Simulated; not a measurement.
# Phonon branches of Ir₂P

Ir₂P in the cubic space group Fm3̄m, a = 5.533 Å. Frequencies computed with PBEsol by linear response on a 3 × 3 × 3 mesh of wavevectors (a plane-wave cutoff of 420 eV and 12 × 12 × 12 k-points), at the computed lattice constants. The density of states is smoothed a little.

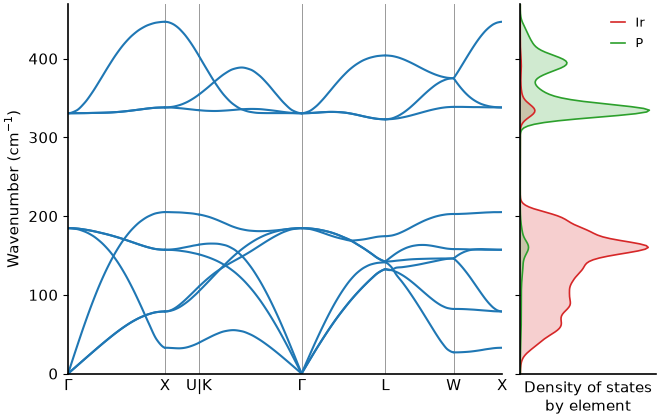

With three atoms in the primitive cell there are nine branches, three of them acoustic. Between 205 and 323 cm⁻¹ there are no modes; this gap parts the lower 6 branches from the upper 3. Ir has most of the kinetic energy under the gap (about 95 %), P over it (about 95 %). Half of the modes lie below 167 cm⁻¹. The slopes of the acoustic branches next to Γ give speeds of sound towards X of 1.8 km/s for the two transverse waves and 6.2 km/s for the longitudinal one. With these modes the heat capacity at 300 K is 90 % of the Dulong–Petit value. The zero-point energy comes to 39 meV per atom.

Run time: 5.5 min on 2 threads of Intel Xeon Platinum 8259CL at 2.50GHz (Skylake/Cascade Lake), shared host (DFPT phonons, PBEsol, PIr2, 3 atoms, k-mesh 12×12×12, cutoff 420 eV, q-mesh 3×3×3).
